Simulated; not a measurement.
# Infrared lines of AlN

AlN in the cubic space group Fm3̄m, with a = 4.003 Å. The modes were computed with LDA by linear response (a plane-wave cutoff of 1143 eV and 8 × 8 × 8 k-points). Each line is drawn with a width of 12 cm⁻¹, chosen for the plot; the lines are those of transverse modes, and the longitudinal ones of polar modes lie higher.

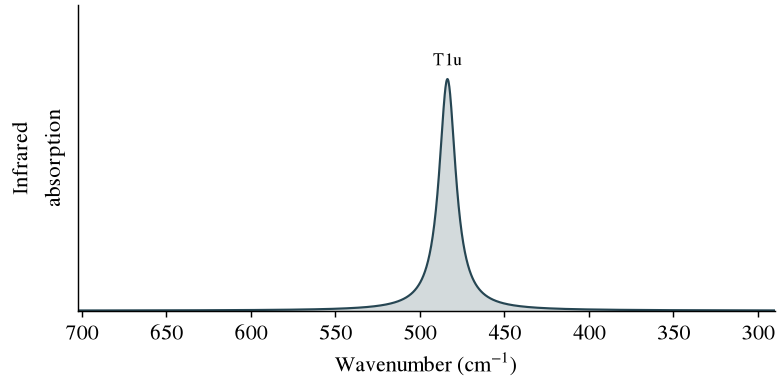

With two atoms in the primitive cell there are 3 optical modes. The two transverse ones lie at 483.7 cm⁻¹; the longitudinal one is lifted by its electric field. The crystal has a centre of inversion, so no mode shows in both spectra. The vibrations raise the dielectric constant from 4.95 (electrons alone) to 17.13. By the Lyddane–Sachs–Teller relation the longitudinal partner of the single infrared mode then lies at 899 cm⁻¹.

This is not the usual form of AlN, which has the space group P6₃mc.

Run time: 63 s on 2 threads of Intel Xeon Platinum 8488C (Sapphire Rapids), shared host (DFPT phonons and Raman tensors, LDA, AlN, 2 atoms, k-mesh 8×8×8, cutoff 1142.9 eV).
